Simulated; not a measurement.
# CH5AlOSi: a short trajectory

What does CH5AlOSi do in its first 50 fs with a Langevin thermostat, with the temperature set to 1500 K?

Computed with an electronic-structure code, Gaussian basis. Level: revPBE/6-31G*.

## 1. Structure used throughout

An earlier PBE0-D4/def2-TZVP relaxation fixed the geometry.

SMILES `C1[O][AlH][SiH2]1`, 9 atoms, charge 0, spin multiplicity 1.

Atoms are counted from 1 here; the program's logs count them from 0.

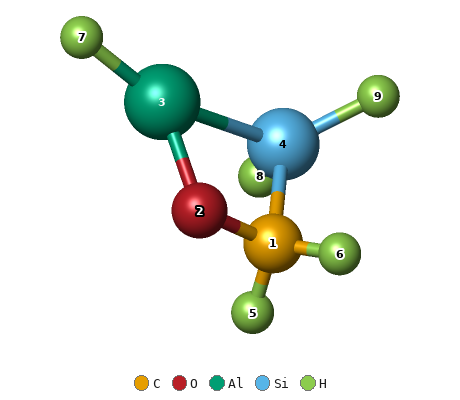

The structure; carbon amber, oxygen red, aluminium teal, silicon blue, hydrogen green; atoms are numbered from 1 in the order of the file.

## 2. The run

in.yaml reads:

```yaml
crystal:
  periodic: [false, false, false]
  atoms:
    - {symbol: C, position_ang: [-0.494521, 0.806831, -0.506749]}
    - {symbol: O, position_ang: [0.904874, 0.869777, -0.840289]}
    - {symbol: Al, position_ang: [1.649210, -0.443325, -0.008753]}
    - {symbol: Si, position_ang: [-0.645477, -0.721887, 0.668704]}
    - {symbol: H, position_ang: [-1.086626, 0.695007, -1.421080]}
    - {symbol: H, position_ang: [-0.800824, 1.740983, -0.024421]}
    - {symbol: H, position_ang: [3.191685, -0.790565, -0.064455]}
    - {symbol: H, position_ang: [-1.509692, -1.814221, 0.138180]}
    - {symbol: H, position_ang: [-1.120130, -0.388899, 2.041765]}
basis:
  gaussian: {orbitals: "6-31G*"}
magnetization: {spin_polarized: true, initial_magnetization: 0}
hamiltonian: {xc: {name: revPBE}}
md: {timestep: 1 fs, n_steps: 50, ensemble: nvt_langevin, temperature: 1500, initial_velocities: maxwell_boltzmann, friction: 0.01, seed: 616}
```

Command:

```bash
> dft run in.yaml --threads 2 --pin off --events-out ev --progress --plain --max-ram 4352MiB
```

Standard output:

```text
Functional definition: revPBE
  name "revPBE"
  cite "Zhang & Yang, Phys. Rev. Lett. 80, 890 (1998) doi:10.1103/PhysRevLett.80.890"
  cite "Perdew, Burke & Ernzerhof, Phys. Rev. Lett. 77, 3865 (1996) doi:10.1103/PhysRevLett.77.3865"
  parameter kappa = 1.245
  parameter beta = 0.06672455060314922
  exchange = pbe_x(kappa = kappa, mu = beta*pi^2/3)
  correlation = pbe_c(beta = beta)
932 factors; their error is unknown
mean field evaluation 1: about -17627.4859 eV, gradient 4.1e1 eV
mean field evaluation 2: about -17488.3166 eV, gradient 1.4e2 eV
mean field evaluation 4: about -17634.1117 eV, gradient 1.5e1 eV
mean field evaluation 8: about -17634.9960 eV, gradient 2.3e-1 eV
mean field evaluation 16: about -17634.9312 eV, gradient 5.5e-5 eV
mean field -17634.93122284 eV, -648.0717690535 hartree, gradient 5.5e-5 eV, S^2 0.000000; 0 other end points of the search recorded, 0 dependent functions left out
the calculation of the forces begins
reference -17634.93127694 eV, -648.0717710417 hartree; 23, 23 occupied and 55, 55 virtual orbitals, 932 factors
md step     0: t =     0.00 fs  T =  1333.3 K  F+E_penalty+E_count = -17634.93122284 eV  E_kin = 1.551120 eV  (28 SCF iters)
these checks for a lower state are left out or cut short: starts, cluster_reference, orbital_swaps, neighbouring_geometries, increment
932 factors; their error is unknown
mean field -17634.85079639 eV, -648.0688134363 hartree, gradient 2.4e-5 eV, S^2 0.000000; 0 other end points of the search recorded, 0 dependent functions left out
the calculation of the forces begins
reference -17634.85085076 eV, -648.0688154342 hartree; 23, 23 occupied and 55, 55 virtual orbitals, 932 factors
md step     1: t =     1.00 fs  T =  1353.9 K  F+E_penalty+E_count = -17634.85079639 eV  E_kin = 1.574995 eV  (29 SCF iters)
these checks for a lower state are left out or cut short: starts, cluster_reference, orbital_swaps, neighbouring_geometries, increment
932 factors; their error is unknown
mean field -17634.61353536 eV, -648.0600942541 hartree, gradient 2.2e-5 eV, S^2 0.000000; 0 other end points of the search recorded, 0 dependent functions left out
the calculation of the forces begins
reference -17634.61358991 eV, -648.0600962590 hartree; 23, 23 occupied and 55, 55 virtual orbitals, 932 factors
md step     2: t =     2.00 fs  T =  1197.9 K  F+E_penalty+E_count = -17634.61353536 eV  E_kin = 1.393528 eV  (30 SCF iters)
[... from here on, the SCF cycles and remarks between the steps are left out ...]
md step     3: t =     3.00 fs  T =   989.9 K  F+E_penalty+E_count = -17634.32567823 eV  E_kin = 1.151622 eV  (30 SCF iters)
md step     4: t =     4.00 fs  T =   858.7 K  F+E_penalty+E_count = -17634.07627606 eV  E_kin = 0.998913 eV  (30 SCF iters)
md step     5: t =     5.00 fs  T =   627.7 K  F+E_penalty+E_count = -17633.93973893 eV  E_kin = 0.730221 eV  (30 SCF iters)
md step     6: t =     6.00 fs  T =   627.5 K  F+E_penalty+E_count = -17633.93406491 eV  E_kin = 0.729965 eV  (31 SCF iters)
md step     7: t =     7.00 fs  T =   607.6 K  F+E_penalty+E_count = -17633.98361070 eV  E_kin = 0.706843 eV  (31 SCF iters)
md step     8: t =     8.00 fs  T =   724.1 K  F+E_penalty+E_count = -17634.02023404 eV  E_kin = 0.842400 eV  (31 SCF iters)
md step     9: t =     9.00 fs  T =   756.7 K  F+E_penalty+E_count = -17634.00514713 eV  E_kin = 0.880303 eV  (31 SCF iters)
md step    10: t =    10.00 fs  T =   865.6 K  F+E_penalty+E_count = -17634.01998004 eV  E_kin = 1.007002 eV  (31 SCF iters)
md step    11: t =    11.00 fs  T =   984.4 K  F+E_penalty+E_count = -17634.15717432 eV  E_kin = 1.145192 eV  (31 SCF iters)
md step    12: t =    12.00 fs  T =  1067.8 K  F+E_penalty+E_count = -17634.30713672 eV  E_kin = 1.242193 eV  (32 SCF iters)
md step    13: t =    13.00 fs  T =  1107.3 K  F+E_penalty+E_count = -17634.31014279 eV  E_kin = 1.288207 eV  (32 SCF iters)
md step    14: t =    14.00 fs  T =  1170.0 K  F+E_penalty+E_count = -17634.18232616 eV  E_kin = 1.361124 eV  (31 SCF iters)
md step    15: t =    15.00 fs  T =   960.3 K  F+E_penalty+E_count = -17634.07043283 eV  E_kin = 1.117131 eV  (31 SCF iters)
md step    16: t =    16.00 fs  T =   981.3 K  F+E_penalty+E_count = -17634.09193793 eV  E_kin = 1.141602 eV  (31 SCF iters)
md step    17: t =    17.00 fs  T =  1137.1 K  F+E_penalty+E_count = -17634.22326756 eV  E_kin = 1.322888 eV  (32 SCF iters)
md step    18: t =    18.00 fs  T =  1257.6 K  F+E_penalty+E_count = -17634.38314003 eV  E_kin = 1.463013 eV  (32 SCF iters)
md step    19: t =    19.00 fs  T =  1348.8 K  F+E_penalty+E_count = -17634.47686446 eV  E_kin = 1.569063 eV  (31 SCF iters)
md step    20: t =    20.00 fs  T =  1405.6 K  F+E_penalty+E_count = -17634.45092733 eV  E_kin = 1.635200 eV  (32 SCF iters)
md step    21: t =    21.00 fs  T =  1370.6 K  F+E_penalty+E_count = -17634.34113021 eV  E_kin = 1.594520 eV  (31 SCF iters)
md step    22: t =    22.00 fs  T =  1312.0 K  F+E_penalty+E_count = -17634.25015954 eV  E_kin = 1.526255 eV  (31 SCF iters)
md step    23: t =    23.00 fs  T =  1235.1 K  F+E_penalty+E_count = -17634.21348948 eV  E_kin = 1.436849 eV  (32 SCF iters)
md step    24: t =    24.00 fs  T =  1237.6 K  F+E_penalty+E_count = -17634.14759099 eV  E_kin = 1.439705 eV  (32 SCF iters)
md step    25: t =    25.00 fs  T =  1202.8 K  F+E_penalty+E_count = -17634.00041034 eV  E_kin = 1.399209 eV  (32 SCF iters)
md step    26: t =    26.00 fs  T =  1069.5 K  F+E_penalty+E_count = -17633.84786686 eV  E_kin = 1.244182 eV  (32 SCF iters)
md step    27: t =    27.00 fs  T =   947.4 K  F+E_penalty+E_count = -17633.79739865 eV  E_kin = 1.102170 eV  (32 SCF iters)
md step    28: t =    28.00 fs  T =  1081.4 K  F+E_penalty+E_count = -17633.88664197 eV  E_kin = 1.258052 eV  (30 SCF iters)
md step    29: t =    29.00 fs  T =  1050.0 K  F+E_penalty+E_count = -17634.06362313 eV  E_kin = 1.221449 eV  (31 SCF iters)
md step    30: t =    30.00 fs  T =  1164.0 K  F+E_penalty+E_count = -17634.22759372 eV  E_kin = 1.354184 eV  (31 SCF iters)
md step    31: t =    31.00 fs  T =  1145.2 K  F+E_penalty+E_count = -17634.25411036 eV  E_kin = 1.332273 eV  (30 SCF iters)
md step    32: t =    32.00 fs  T =   983.0 K  F+E_penalty+E_count = -17634.13537627 eV  E_kin = 1.143521 eV  (32 SCF iters)
md step    33: t =    33.00 fs  T =   921.1 K  F+E_penalty+E_count = -17634.03566348 eV  E_kin = 1.071502 eV  (31 SCF iters)
md step    34: t =    34.00 fs  T =   889.5 K  F+E_penalty+E_count = -17634.00735378 eV  E_kin = 1.034776 eV  (32 SCF iters)
md step    35: t =    35.00 fs  T =   860.2 K  F+E_penalty+E_count = -17633.96387672 eV  E_kin = 1.000667 eV  (32 SCF iters)
md step    36: t =    36.00 fs  T =   752.4 K  F+E_penalty+E_count = -17633.92268506 eV  E_kin = 0.875275 eV  (33 SCF iters)
md step    37: t =    37.00 fs  T =   752.3 K  F+E_penalty+E_count = -17633.95251428 eV  E_kin = 0.875151 eV  (33 SCF iters)
md step    38: t =    38.00 fs  T =   807.2 K  F+E_penalty+E_count = -17634.03254403 eV  E_kin = 0.939004 eV  (33 SCF iters)
md step    39: t =    39.00 fs  T =   823.6 K  F+E_penalty+E_count = -17634.14114531 eV  E_kin = 0.958161 eV  (31 SCF iters)
md step    40: t =    40.00 fs  T =   996.7 K  F+E_penalty+E_count = -17634.25724443 eV  E_kin = 1.159468 eV  (33 SCF iters)
md step    41: t =    41.00 fs  T =   985.5 K  F+E_penalty+E_count = -17634.29258668 eV  E_kin = 1.146464 eV  (33 SCF iters)
md step    42: t =    42.00 fs  T =   972.8 K  F+E_penalty+E_count = -17634.24055034 eV  E_kin = 1.131685 eV  (32 SCF iters)
md step    43: t =    43.00 fs  T =   914.4 K  F+E_penalty+E_count = -17634.19216807 eV  E_kin = 1.063795 eV  (32 SCF iters)
md step    44: t =    44.00 fs  T =   912.5 K  F+E_penalty+E_count = -17634.17897485 eV  E_kin = 1.061512 eV  (33 SCF iters)
md step    45: t =    45.00 fs  T =   907.1 K  F+E_penalty+E_count = -17634.18798701 eV  E_kin = 1.055260 eV  (32 SCF iters)
md step    46: t =    46.00 fs  T =  1025.2 K  F+E_penalty+E_count = -17634.21246586 eV  E_kin = 1.192635 eV  (32 SCF iters)
md step    47: t =    47.00 fs  T =  1024.0 K  F+E_penalty+E_count = -17634.21940630 eV  E_kin = 1.191272 eV  (32 SCF iters)
md step    48: t =    48.00 fs  T =  1053.0 K  F+E_penalty+E_count = -17634.20452083 eV  E_kin = 1.224950 eV  (31 SCF iters)
md step    49: t =    49.00 fs  T =   930.9 K  F+E_penalty+E_count = -17634.16515245 eV  E_kin = 1.082925 eV  (33 SCF iters)
these checks for a lower state are left out or cut short: starts, cluster_reference, orbital_swaps, neighbouring_geometries, increment
932 factors; their error is unknown
mean field -17634.11782450 eV, -648.0418772161 hartree, gradient 1.9e-5 eV, S^2 0.000000; 0 other end points of the search recorded, 0 dependent functions left out
the calculation of the forces begins
reference -17634.11787840 eV, -648.0418791967 hartree; 23, 23 occupied and 55, 55 virtual orbitals, 932 factors
932 factors; their error is unknown
mean field evaluation 416: about -17634.1177 eV, gradient 1.5e-1 eV
mean field -17634.11782450 eV, -648.0418772161 hartree, gradient 1.9e-5 eV, S^2 0.000000; 1 other end points of the search recorded, 0 dependent functions left out
the calculation of the forces begins
reference -17634.11787840 eV, -648.0418791967 hartree; 23, 23 occupied and 55, 55 virtual orbitals, 932 factors
md step    50: t =    50.00 fs  T =   955.0 K  F+E_penalty+E_count = -17634.11782450 eV  E_kin = 1.111038 eV  (32 SCF iters)
Total energy: -17634.11787840 eV, -648.0418791967 hartree
Atom 0 at    -0.610309     0.653608    -0.329586 Å, force    -3.033261    -1.929350    -2.070942 eV/Å
Atom 1 at     0.703486     0.985848    -0.616822 Å, force     1.534053     1.925822    -0.594736 eV/Å
Atom 2 at     1.791666    -0.135009     0.097661 Å, force    -0.681756    -1.037609     1.111560 eV/Å
Atom 3 at    -0.531330    -1.105477     0.635126 Å, force     1.010403     0.150236    -1.876066 eV/Å
Atom 4 at    -1.111806     0.347591    -1.356922 Å, force     0.487345     0.599192     1.284507 eV/Å
Atom 5 at    -1.313778     1.475361     0.036209 Å, force     1.114699    -0.512801     0.162125 eV/Å
Atom 6 at     3.359059    -0.310024     0.029561 Å, force     0.322713     0.136552    -0.157646 eV/Å
Atom 7 at    -0.803706    -2.368828    -0.343213 Å, force     0.019053     1.120487     0.814589 eV/Å
Atom 8 at    -1.644772    -0.943740     1.531393 Å, force    -0.773249    -0.452531     1.326609 eV/Å
Dipole moment:     0.162903    -0.048451     0.098527 e Å
```

It took 58 s on 2 threads of Intel Xeon 6975P-C, shared host.

## 3. The trajectory

One row in 4; energies are counted from the first frame:

| time (fs) | T (K) | potential (meV) | Al3–H7 (Å) |
| --- | --- | --- | --- |
| 0.0 | 1333 | 0.0 | 1.582 |
| 4.0 | 859 | 854.9 | 1.808 |
| 8.0 | 724 | 911.0 | 1.793 |
| 12.0 | 1068 | 624.1 | 1.542 |
| 16.0 | 981 | 839.3 | 1.434 |
| 20.0 | 1406 | 480.3 | 1.702 |
| 24.0 | 1238 | 783.6 | 1.870 |
| 28.0 | 1081 | 1044.6 | 1.712 |
| 32.0 | 983 | 795.8 | 1.496 |
| 36.0 | 752 | 1008.5 | 1.583 |
| 40.0 | 997 | 674.0 | 1.692 |
| 44.0 | 912 | 752.2 | 1.670 |
| 48.0 | 1053 | 726.7 | 1.593 |

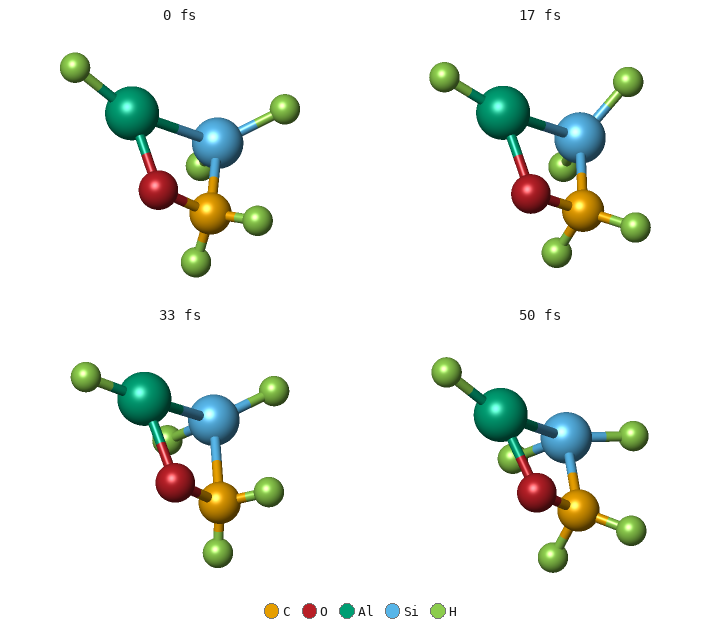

Four frames; sticks are those of the first frame.

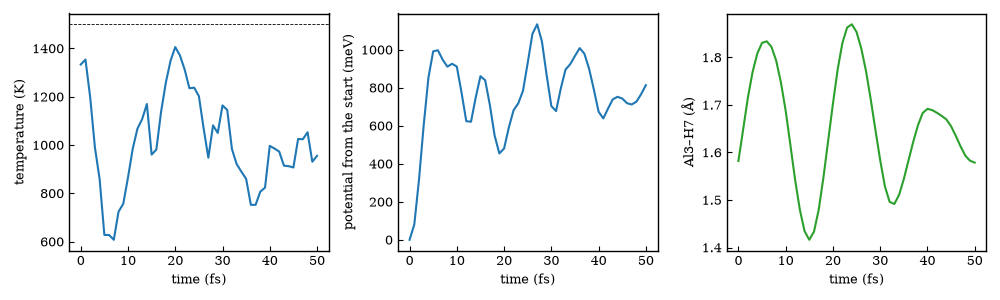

Temperature (the set value dashed), potential energy and the bond that swings most.

Positions (Å) and forces (eV/Å) at 50.0 fs:

```xyz
9

C    -0.610    0.654   -0.330   -3.033   -1.929   -2.071
O     0.703    0.986   -0.617    1.534    1.926   -0.595
Al    1.792   -0.135    0.098   -0.682   -1.038    1.112
Si   -0.531   -1.105    0.635    1.010    0.150   -1.876
H    -1.112    0.348   -1.357    0.487    0.599    1.285
H    -1.314    1.475    0.036    1.115   -0.513    0.162
H     3.359   -0.310    0.030    0.323    0.137   -0.158
H    -0.804   -2.369   -0.343    0.019    1.120    0.815
H    -1.645   -0.944    1.531   -0.773   -0.453    1.327
```

## 4. What came out

| quantity | value |
| --- | --- |
| length | 50 steps of 1.0 fs |
| temperature, first and last frame | 1333, 955 K |
| temperature, second half | mean 966 K, from 752 to 1203 K |
| swing of the potential | 1134 meV |
| range of Al3–H7 | 1.416 to 1.870 Å |

In words: From 1333 K at the start the temperature swings between 608 and 1406 K: with 9 atoms there is no steady value. The first value differs from the one set because the log counts other degrees of freedom than the draw of velocities did. Al3–H7 swings most, by 0.45 Å; no bond breaks. A run of 50 fs gives no averages.
